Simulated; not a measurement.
**Run report: Au₅N, geometry relaxation (part 1 of 2)**

Au₅N (slab, 6 atoms in the cell), computed with DFT PBEsol, scalar-relativistic, plane waves, PAW, no spin polarisation.

The structure derives from an entry of the Crystallography Open Database. The input holds or restrains some coordinates. It belongs to a series of runs on one base structure; here: N put at a top Au site. Figures and captions count atoms from 1; the log counts them from 0 in places.

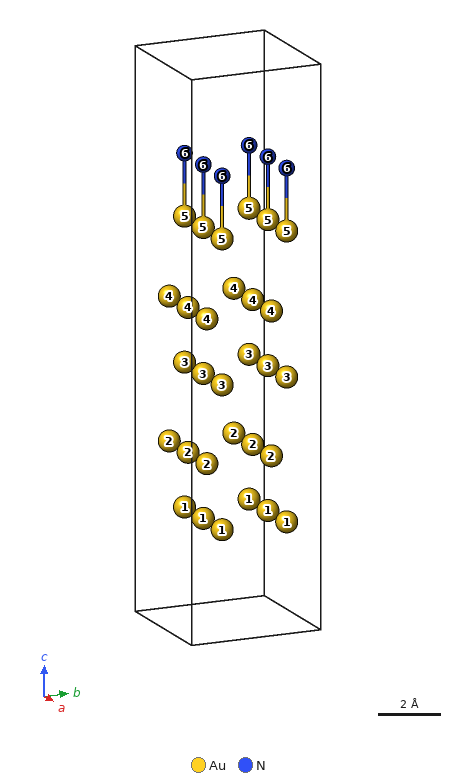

*The input geometry (ball-and-stick view of the 3 × 2 repeat of the cell, with the vacuum cut short, seen slightly off an axis; atoms are numbered from 1 in the order of the input). An atom can appear more than once, as a periodic image.*

### Input
```yaml
crystal:
  lattice:
    - [2.8651901162, 0.0, 0.0]
    - [-1.4325950581, 2.4813274273, 0.0]
    - [0.0, 0.0, 28.5811560481]
  atoms:
    - { symbol: Au, position: [0.3333333333, 0.6666666667, 0.2973987471] }
    - { symbol: Au, position: [0.6666666667, 0.3333333333, 0.3812053296] }
    - { symbol: Au, position: [0.3333333333, 0.6666666667, 0.4649114325] }
    - { symbol: Au, position: [0.6666666667, 0.3333333333, 0.5486790083] }
    - { symbol: Au, position: [0.3333333333, 0.6666666667, 0.6338170368] }
    - { symbol: "N", position: [0.3333333333, 0.6666666667, 0.7065922597] }
basis:
  ecutwfc: 420
kpoints:
  mp_grid: { grid: [12, 12, 1] }
hamiltonian:
  xc: pbesol
scf:
  occupations: { method: gaussian, width: 0.1 }
output:
  forces: true
  eigenvalues: true
  write_density: true
  write_potential: true
  elf: true
  volumetric_format: npy
relax:
  adjacent_minimum: "off"
  f_tol: 0.03
  max_steps: 70
  constraints: [{ sites: [0, 1] }]
efield:
  axis: 3
  dipole_correction: true
  ramp_width: 0.04
```

Machine: 1 thread of Intel Xeon @ 2.50GHz (Skylake/Cascade Lake), 32 GiB of memory available, shared host.

Launch command:
```bash
dft run input.yaml --threads 1 --pin off --max-ram 2560MiB --backend cpu --events-out ev --progress --plain --runs-dir out
```

### Log
```
Engine: dft, x86_64-unknown-linux-gnu
Pseudopotentials: kind: paw
Pseudopotential: Au, paw, valence charge 19, recommended cutoff 420 eV (normal), Au.paw
Pseudopotential: N, paw, valence charge 5, recommended cutoff 420 eV (normal), N.paw
Functional definition: PBEsol
  exchange = pbesol_x
  correlation = pbesol_c
Crystal: 6 atoms, lattice volume = 203.197 Å³
Basis set: ecut = 420 eV, 3971 PW (Γ), exchange–correlation on 40×40×384 points (8 copies of the dense FFT grid, shifted against one another)
Bands: 60, of which v1, the nominal top of the filled ones, is band 50 counted from 1 (49 counted from 0)
Symmetry: 6 space group operations
Space group: P3m1 (ITA 156), of the structure as read, at distance tolerance 5.9e-5 Å
k-points: 19 of 144 (time reversal used)
Non-local potential: Au, projectors of the file, l = 0: 3, l = 1: 2, l = 2: 2, l = 3: 1
Non-local potential: N, projectors of the file, l = 0: 2, l = 1: 2, l = 2: 1
PAW form: soft (Blöchl's): semilocal exchange-correlation on the pseudo side does not see the compensation charge
PAW frozen core: Au, regenerated for the run's functional, and the local potential with it (the file was generated under x = pbe(κ = 0.804, μ = 0.2195149727645171), c = pbe(β = 0.06672455060314922))
PAW frozen core: N, regenerated for the run's functional, and the local potential with it (the file was generated under x = pbe(κ = 0.804, μ = 0.2195149727645171), c = pbe(β = 0.06672455060314922))
PAW one-centre angular grid: Au, 590 points (default); XC on 64 Gauss nodes
PAW one-centre angular grid: N, 110 points (default); XC on 64 Gauss nodes
Initial density: superposition of atomic densities (neutral atoms: chi_scale 0, normalization atom), corrected by the library's trained network
Initial wavefunctions: pseudopotential atomic-orbital guess
Functional: x = pbesol(κ = 0.804, μ = 0.12345679012345678), c = pbesol(β = 0.046)
SCF iter   1: F=—  HF=-65408.528031 eV  |F-HF|=—  |Δ(HF+E_count)|=         —  Δρ=1.39e-2  dr2=4.57e0  ethr=1.77e-3  p=-0.126 e·Å  D=-1.12e-1 V/Å  ΔV_dip=3.21 eV  dr2_dipole=3.32e0  V_vac-E_F(+/−)=7.81/4.60 eV  ⟨swp⟩=9.2  Hψ=5136  notcnv=0  defer=23
efield: sawtooth ramp at fractional position 0.9820 (placed from the atoms, in the widest stretch of the axis that holds none; the zero of the levels goes with the place), width 0.0400; the density the first Hamiltonian is built on has a dipole p = -0.126 e·Å; the dipole correction subtracts the counter field D = -1.12e-1 V/Å, which shifts the + side's vacuum level by +3.21 eV against the − side's; the planar-averaged density in the ramp window peaks in size at 2.5e-5 e/Å³
preconditioner: auto → LDOS  [metal: Δε(μ)=0.053 eV  Ē_g=8.878 eV  σ=0.100 eV  W_gap=0.28  n_scr=22 (ndim 8)  ℏωp=20.2 eV  f_vac=0.492  D(μ)=3.32/eV (n_scr^D=14)  β→1.0]
SCF iter   2: F=—  HF=-65408.482696 eV  |F-HF|=—  |Δ(HF+E_count)|=   4.53e-2  Δρ=8.83e-3  dr2=1.37e0  ethr=1.77e-3  p=-0.075 e·Å  D=-6.68e-2 V/Å  ΔV_dip=1.91 eV  dr2_dipole=8.12e-1  V_vac-E_F(+/−)=7.58/5.67 eV  ⟨swp⟩=2.0  Hψ=1417  notcnv=0  defer=74
SCF iter   3: F=—  HF=-65408.452152 eV  |F-HF|=—  |Δ(HF+E_count)|=   3.05e-2  Δρ=1.72e-3  dr2=4.30e-2  ethr=1.37e-3  p=-0.093 e·Å  D=-8.32e-2 V/Å  ΔV_dip=2.38 eV  dr2_dipole=2.89e-2  V_vac-E_F(+/−)=7.62/5.24 eV  ⟨swp⟩=2.0  Hψ=1145  notcnv=0  defer=74
SCF iter   4: F=—  HF=-65408.453595 eV  |F-HF|=—  |Δ(HF+E_count)|=   1.44e-3  Δρ=9.08e-4  dr2=3.04e-3  ethr=4.30e-5  p=-0.093 e·Å  D=-8.29e-2 V/Å  ΔV_dip=2.37 eV  dr2_dipole=4.07e-4  V_vac-E_F(+/−)=7.63/5.26 eV  ⟨swp⟩=2.2  Hψ=1452  notcnv=0  defer=60
SCF iter   5: F=—  HF=-65408.453406 eV  |F-HF|=—  |Δ(HF+E_count)|=   1.89e-4  Δρ=1.89e-4  dr2=5.02e-4  ethr=3.04e-6  p=-0.093 e·Å  D=-8.24e-2 V/Å  ΔV_dip=2.35 eV  dr2_dipole=9.68e-6  V_vac-E_F(+/−)=7.63/5.27 eV  ⟨swp⟩=2.2  Hψ=1731  notcnv=0  defer=55
SCF iter   6: F=—  HF=-65408.453421 eV  |F-HF|=—  |Δ(HF+E_count)|=   1.51e-5  Δρ=9.15e-5  dr2=5.39e-5  ethr=5.02e-7  p=-0.093 e·Å  D=-8.28e-2 V/Å  ΔV_dip=2.37 eV  dr2_dipole=5.29e-6  V_vac-E_F(+/−)=7.63/5.26 eV  ⟨swp⟩=1.9  Hψ=1435  notcnv=0  defer=55
SCF iter   7: F=-65408.453405 eV  HF=-65408.453414 eV  |F-HF|=8.86e-6  |Δ(HF+E_count)|=   6.81e-6  Δρ=3.24e-5  dr2=7.59e-6  ethr=2.25e-8  p=-0.093 e·Å  D=-8.30e-2 V/Å  ΔV_dip=2.37 eV  dr2_dipole=2.39e-6  V_vac-E_F(+/−)=7.63/5.26 eV  ⟨swp⟩=24.4  Hψ=13129  notcnv=0
SCF 1 converged in 7 iterations: F = -65408.453405 eV  dr2 = 7.59e-6
  Residual-converged pass: ⟨swp⟩=1.0  Hψ=1216  notcnv=0  max |occ|·‖R‖ = 7.0e-9 eV (tolerance 1.0e-8 eV)  dr2=7.59e-6  dr2_onsite=1.39e-7  max |Δocc| = 5.9e-11
  greatest PAW one-centre occupation: 1.001 electrons in one spin orbital (limit 2), on the Au atom at site 4 (counted from 0), in its partial waves of l = 0
relax step   1: F+E_penalty+E_count = -65408.45340533 eV  Δ(F+E_penalty+E_count) = +0.000e0 eV  max|allowed force component| = 1.676e0 eV/Å  Δτ_max = 0.0000 Å  (7 SCF iters, dr2 threshold 2.25e-5 eV, accepted)
Initial density: handed on by an earlier stage of this run
Initial wavefunctions: those handed on with the density
iter 1 solved again at ethr=1.65e-3 eV; its pass at ethr=3.10e-3 eV (dr2=1.65e0 eV) is discarded
SCF iter   1: F=—  HF=-65408.654258 eV  |F-HF|=—  |Δ(HF+E_count)|=         —  Δρ=1.62e-2  dr2=1.66e0  ethr=1.65e-3  p=-0.093 e·Å  D=-8.30e-2 V/Å  ΔV_dip=2.37 eV  dr2_dipole=5.56e-1  V_vac-E_F(+/−)=7.66/5.28 eV  ⟨swp⟩=1.4  Hψ=3858  notcnv=0  defer=59
efield: sawtooth ramp at fractional position 0.9820 (handed on by an earlier solve), width 0.0400; the density the first Hamiltonian is built on has a dipole p = -0.093 e·Å; the dipole correction subtracts the counter field D = -8.30e-2 V/Å, which shifts the + side's vacuum level by +2.37 eV against the − side's; the planar-averaged density in the ramp window peaks in size at 1.6e-5 e/Å³
preconditioner: auto → LDOS  [metal: Δε(μ)=0.063 eV  Ē_g=9.083 eV  σ=0.100 eV  W_gap=0.34  n_scr=22 (ndim 8)  ℏωp=20.2 eV  f_vac=0.498  D(μ)=3.79/eV (n_scr^D=16)  β→1.0]
SCF iter   2: F=—  HF=-65408.595390 eV  |F-HF|=—  |Δ(HF+E_count)|=   5.89e-2  Δρ=3.93e-3  dr2=2.69e-1  ethr=1.65e-3  p=-0.098 e·Å  D=-8.75e-2 V/Å  ΔV_dip=2.50 eV  dr2_dipole=1.33e-1  V_vac-E_F(+/−)=7.71/5.21 eV  ⟨swp⟩=2.0  Hψ=1219  notcnv=0  defer=59
SCF iter   3: F=—  HF=-65408.584353 eV  |F-HF|=—  |Δ(HF+E_count)|=   1.10e-2  Δρ=1.51e-3  dr2=2.11e-2  ethr=2.69e-4  p=-0.096 e·Å  D=-8.53e-2 V/Å  ΔV_dip=2.44 eV  dr2_dipole=2.48e-3  V_vac-E_F(+/−)=7.68/5.24 eV  ⟨swp⟩=2.1  Hψ=1897  notcnv=0  defer=61
SCF iter   4: F=—  HF=-65408.583171 eV  |F-HF|=—  |Δ(HF+E_count)|=   1.18e-3  Δρ=5.50e-4  dr2=1.08e-3  ethr=2.11e-5  p=-0.095 e·Å  D=-8.45e-2 V/Å  ΔV_dip=2.42 eV  dr2_dipole=7.55e-6  V_vac-E_F(+/−)=7.66/5.24 eV  ⟨swp⟩=2.1  Hψ=1612  notcnv=0  defer=61
SCF iter   5: F=—  HF=-65408.583093 eV  |F-HF|=—  |Δ(HF+E_count)|=   7.80e-5  Δρ=1.11e-4  dr2=1.21e-4  ethr=1.08e-6  p=-0.095 e·Å  D=-8.42e-2 V/Å  ΔV_dip=2.41 eV  dr2_dipole=4.36e-5  V_vac-E_F(+/−)=7.65/5.24 eV  ⟨swp⟩=2.7  Hψ=1897  notcnv=0  defer=61
SCF iter   6: F=-65408.583092 eV  HF=-65408.583100 eV  |F-HF|=7.76e-6  |Δ(HF+E_count)|=   6.55e-6  Δρ=5.05e-5  dr2=1.27e-5  ethr=1.00e-7  p=-0.094 e·Å  D=-8.41e-2 V/Å  ΔV_dip=2.40 eV  dr2_dipole=4.37e-7  V_vac-E_F(+/−)=7.65/5.24 eV  ⟨swp⟩=23.1  Hψ=12623  notcnv=0
SCF 2 converged in 6 iterations: F = -65408.583092 eV  dr2 = 1.27e-5
relax step   2: F+E_penalty+E_count = -65408.58309205 eV  Δ(F+E_penalty+E_count) = -1.297e-1 eV  max|allowed force component| = 1.116e0 eV/Å  Δτ_max = 0.1910 Å  (6 SCF iters, dr2 threshold 1.00e-4 eV, accepted)
SCF iter   1: F=—  HF=-65408.633448 eV  |F-HF|=—  |Δ(HF+E_count)|=         —  Δρ=6.42e-3  dr2=1.48e-1  ethr=1.88e-3  p=-0.094 e·Å  D=-8.41e-2 V/Å  ΔV_dip=2.40 eV  dr2_dipole=1.27e-3  V_vac-E_F(+/−)=7.64/5.24 eV  ⟨swp⟩=3.3  Hψ=2078  notcnv=0  defer=72
efield: sawtooth ramp at fractional position 0.9820 (handed on by an earlier solve), width 0.0400; the density the first Hamiltonian is built on has a dipole p = -0.094 e·Å; the dipole correction subtracts the counter field D = -8.41e-2 V/Å, which shifts the + side's vacuum level by +2.40 eV against the − side's; the planar-averaged density in the ramp window peaks in size at 1.9e-5 e/Å³
preconditioner: auto → LDOS  [metal: Δε(μ)=0.048 eV  Ē_g=9.173 eV  σ=0.100 eV  W_gap=0.27  n_scr=22 (ndim 8)  ℏωp=20.2 eV  f_vac=0.500  D(μ)=3.85/eV (n_scr^D=16)  β→1.0]
SCF iter   2: F=—  HF=-65408.620141 eV  |F-HF|=—  |Δ(HF+E_count)|=   1.33e-2  Δρ=1.58e-3  dr2=1.66e-2  ethr=1.48e-4  p=-0.092 e·Å  D=-8.21e-2 V/Å  ΔV_dip=2.35 eV  dr2_dipole=1.47e-3  V_vac-E_F(+/−)=7.58/5.23 eV  ⟨swp⟩=2.2  Hψ=1911  notcnv=0  defer=68
SCF iter   3: F=—  HF=-65408.620098 eV  |F-HF|=—  |Δ(HF+E_count)|=   4.30e-5  Δρ=1.26e-3  dr2=7.38e-3  ethr=1.66e-5  p=-0.092 e·Å  D=-8.22e-2 V/Å  ΔV_dip=2.35 eV  dr2_dipole=2.65e-4  V_vac-E_F(+/−)=7.59/5.24 eV  ⟨swp⟩=2.3  Hψ=1751  notcnv=0  defer=68
SCF iter   4: F=—  HF=-65408.618627 eV  |F-HF|=—  |Δ(HF+E_count)|=   1.47e-3  Δρ=2.94e-4  dr2=6.75e-4  ethr=7.38e-6  p=-0.092 e·Å  D=-8.22e-2 V/Å  ΔV_dip=2.35 eV  dr2_dipole=6.86e-5  V_vac-E_F(+/−)=7.59/5.24 eV  ⟨swp⟩=3.1  Hψ=2273  notcnv=0  defer=68
SCF iter   5: F=-65408.618510 eV  HF=-65408.618549 eV  |F-HF|=3.89e-5  |Δ(HF+E_count)|=   7.78e-5  Δρ=8.17e-5  dr2=3.99e-5  ethr=7.78e-8  p=-0.092 e·Å  D=-8.22e-2 V/Å  ΔV_dip=2.35 eV  dr2_dipole=1.40e-5  V_vac-E_F(+/−)=7.59/5.24 eV  ⟨swp⟩=23.4  Hψ=13176  notcnv=0
SCF 3 converged in 5 iterations: F = -65408.618510 eV  dr2 = 3.99e-5
relax step   3: F+E_penalty+E_count = -65408.61850982 eV  Δ(F+E_penalty+E_count) = -3.542e-2 eV  max|allowed force component| = 3.362e-1 eV/Å  Δτ_max = 0.0458 Å  (5 SCF iters, dr2 threshold 7.78e-5 eV, accepted)
SCF iter   1: F=—  HF=-65408.625321 eV  |F-HF|=—  |Δ(HF+E_count)|=         —  Δρ=3.73e-3  dr2=1.17e-1  ethr=4.55e-4  p=-0.092 e·Å  D=-8.22e-2 V/Å  ΔV_dip=2.35 eV  dr2_dipole=4.93e-2  V_vac-E_F(+/−)=7.58/5.23 eV  ⟨swp⟩=2.4  Hψ=2123  notcnv=0  defer=72
efield: sawtooth ramp at fractional position 0.9820 (handed on by an earlier solve), width 0.0400; the density the first Hamiltonian is built on has a dipole p = -0.092 e·Å; the dipole correction subtracts the counter field D = -8.22e-2 V/Å, which shifts the + side's vacuum level by +2.35 eV against the − side's; the planar-averaged density in the ramp window peaks in size at 1.9e-5 e/Å³
preconditioner: auto → LDOS  [metal: Δε(μ)=0.088 eV  Ē_g=9.150 eV  σ=0.100 eV  W_gap=0.44  n_scr=22 (ndim 8)  ℏωp=20.2 eV  f_vac=0.499  D(μ)=3.54/eV (n_scr^D=16)  β→1.0]
SCF iter   2: F=—  HF=-65408.622149 eV  |F-HF|=—  |Δ(HF+E_count)|=   3.17e-3  Δρ=7.24e-4  dr2=1.49e-2  ethr=1.17e-4  p=-0.092 e·Å  D=-8.19e-2 V/Å  ΔV_dip=2.34 eV  dr2_dipole=6.69e-3  V_vac-E_F(+/−)=7.59/5.25 eV  ⟨swp⟩=1.3  Hψ=1327  notcnv=0  defer=69
SCF iter   3: F=—  HF=-65408.621864 eV  |F-HF|=—  |Δ(HF+E_count)|=   2.85e-4  Δρ=2.86e-4  dr2=6.61e-4  ethr=1.49e-5  p=-0.092 e·Å  D=-8.21e-2 V/Å  ΔV_dip=2.35 eV  dr2_dipole=8.23e-5  V_vac-E_F(+/−)=7.59/5.24 eV  ⟨swp⟩=2.0  Hψ=1624  notcnv=0  defer=69
SCF iter   4: F=—  HF=-65408.622134 eV  |F-HF|=—  |Δ(HF+E_count)|=   2.70e-4  Δρ=7.58e-5  dr2=1.60e-5  ethr=6.61e-7  p=-0.092 e·Å  D=-8.22e-2 V/Å  ΔV_dip=2.35 eV  dr2_dipole=1.16e-6  V_vac-E_F(+/−)=7.59/5.24 eV  ⟨swp⟩=2.1  Hψ=1595  notcnv=0  defer=69
SCF iter   5: F=-65408.622140 eV  HF=-65408.622140 eV  |F-HF|=5.26e-7  |Δ(HF+E_count)|=   6.56e-6  Δρ=2.53e-5  dr2=2.40e-6  ethr=1.03e-8  p=-0.092 e·Å  D=-8.23e-2 V/Å  ΔV_dip=2.35 eV  dr2_dipole=8.35e-9  V_vac-E_F(+/−)=7.59/5.24 eV  ⟨swp⟩=22.9  Hψ=12214  notcnv=0
SCF 4 converged in 5 iterations: F = -65408.622140 eV  dr2 = 2.40e-6
  Residual-converged pass: ⟨swp⟩=1.0  Hψ=1216  notcnv=0  max |occ|·‖R‖ = 6.9e-9 eV (tolerance 1.0e-8 eV)  dr2=2.40e-6  dr2_onsite=8.97e-8  max |Δocc| = 9.1e-11
relax step   4: F+E_penalty+E_count = -65408.62213966 eV  Δ(F+E_penalty+E_count) = -3.630e-3 eV  max|allowed force component| = 5.115e-3 eV/Å  Δτ_max = 0.0352 Å  (5 SCF iters, dr2 threshold 1.03e-5 eV, accepted)
iter 1 solved again at ethr=2.40e-9 eV; its pass at ethr=3.10e-3 eV (dr2=2.40e-6 eV) is discarded
SCF iter   1: F=—  HF=-65408.622121 eV  |F-HF|=—  |Δ(HF+E_count)|=         —  Δρ=2.54e-5  dr2=2.39e-6  ethr=2.40e-9  p=-0.092 e·Å  D=-8.23e-2 V/Å  ΔV_dip=2.35 eV  dr2_dipole=9.25e-9  V_vac-E_F(+/−)=7.59/5.24 eV  ⟨swp⟩=1.0  Hψ=2774  notcnv=0
efield: sawtooth ramp at fractional position 0.9820 (handed on by an earlier solve), width 0.0400; the density the first Hamiltonian is built on has a dipole p = -0.092 e·Å; the dipole correction subtracts the counter field D = -8.23e-2 V/Å, which shifts the + side's vacuum level by +2.35 eV against the − side's; the planar-averaged density in the ramp window peaks in size at 1.8e-5 e/Å³
preconditioner: auto → LDOS  [metal: Δε(μ)=0.059 eV  Ē_g=9.147 eV  σ=0.100 eV  W_gap=0.31  n_scr=22 (ndim 8)  ℏωp=20.2 eV  f_vac=0.499  D(μ)=3.61/eV (n_scr^D=16)  β→1.0]
SCF iter   2: F=—  HF=-65408.622142 eV  |F-HF|=—  |Δ(HF+E_count)|=   2.04e-5  Δρ=2.67e-5  dr2=1.87e-6  ethr=2.39e-9  p=-0.092 e·Å  D=-8.23e-2 V/Å  ΔV_dip=2.35 eV  dr2_dipole=2.33e-11  V_vac-E_F(+/−)=7.60/5.24 eV  ⟨swp⟩=2.0  Hψ=2003  notcnv=0
SCF iter   3: F=—  HF=-65408.622141 eV  |F-HF|=—  |Δ(HF+E_count)|=   4.92e-7  Δρ=5.39e-6  dr2=1.36e-7  ethr=1.87e-9  p=-0.092 e·Å  D=-8.23e-2 V/Å  ΔV_dip=2.35 eV  dr2_dipole=3.19e-9  V_vac-E_F(+/−)=7.60/5.24 eV  ⟨swp⟩=2.0  Hψ=1868  notcnv=0
iter 4 did not close the SCF: its close was put off until two iterations running show no level that it waits for move by more than its bar (scf_convergence_deferred on its scf_iter line)
SCF iter   4: F=-65408.622141 eV  HF=-65408.622141 eV  |F-HF|=2.02e-9  |Δ(HF+E_count)|=   1.45e-7  Δρ=1.77e-6  dr2=1.57e-8  ethr=1.00e-10  p=-0.092 e·Å  D=-8.24e-2 V/Å  ΔV_dip=2.35 eV  dr2_dipole=2.59e-9  V_vac-E_F(+/−)=7.60/5.24 eV  ⟨swp⟩=15.4  Hψ=9508  notcnv=0
iter 5 did not close the SCF: its close was put off until two iterations running show no level that it waits for move by more than its bar (scf_convergence_deferred on its scf_iter line)
SCF iter   5: F=-65408.622141 eV  HF=-65408.622141 eV  |F-HF|=8.13e-9  |Δ(HF+E_count)|=   7.12e-9  Δρ=3.75e-7  dr2=8.91e-10  ethr=1.57e-11  p=-0.092 e·Å  D=-8.24e-2 V/Å  ΔV_dip=2.35 eV  dr2_dipole=6.28e-12  V_vac-E_F(+/−)=7.60/5.24 eV  ⟨swp⟩=9.6  Hψ=8265  notcnv=0
SCF iter   6: F=-65408.622141 eV  HF=-65408.622141 eV  |F-HF|=5.38e-10  |Δ(HF+E_count)|=   8.05e-9  Δρ=1.61e-7  dr2=1.53e-10  ethr=1.00e-12  p=-0.092 e·Å  D=-8.24e-2 V/Å  ΔV_dip=2.35 eV  dr2_dipole=4.32e-11  V_vac-E_F(+/−)=7.60/5.24 eV  ⟨swp⟩=8.1  Hψ=7278  notcnv=0
SCF 5 converged in 6 iterations: F = -65408.622141 eV  dr2 = 1.53e-10
relax step   5: F+E_penalty+E_count = -65408.62214126 eV  Δ(F+E_penalty+E_count) = -1.599e-6 eV  max|allowed force component| = 4.849e-3 eV/Å  Δτ_max = 0.0000 Å  (6 SCF iters, accepted)
```

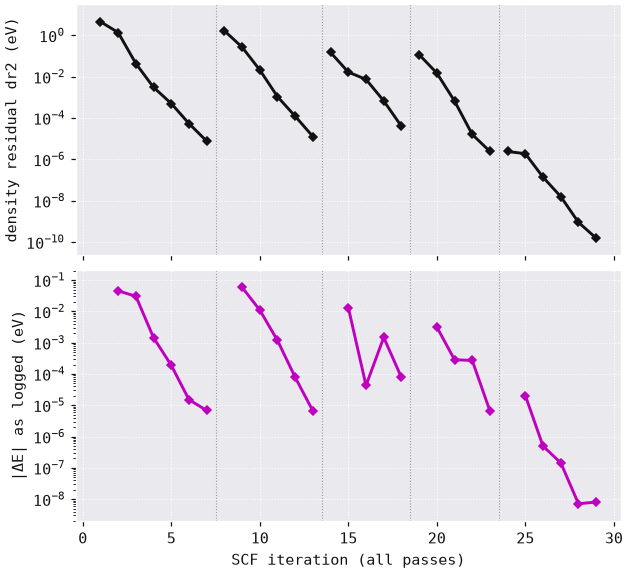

*Convergence of the self-consistent field: density residual dr2 and size of the energy change against the SCF iteration. The dotted lines part the SCF passes of the relaxation: geometry steps, rejected trials and re-solves on a re-selected basis.*

The 5 passes take 5 to 7 iterations each, 29 in all.

The PBEsol relaxation behind this (6 atoms in its input) needed 97 s of wall time on one thread of Intel Xeon Platinum 8259CL (Skylake/Cascade Lake). The machine was shared with other jobs. The program was a development build.
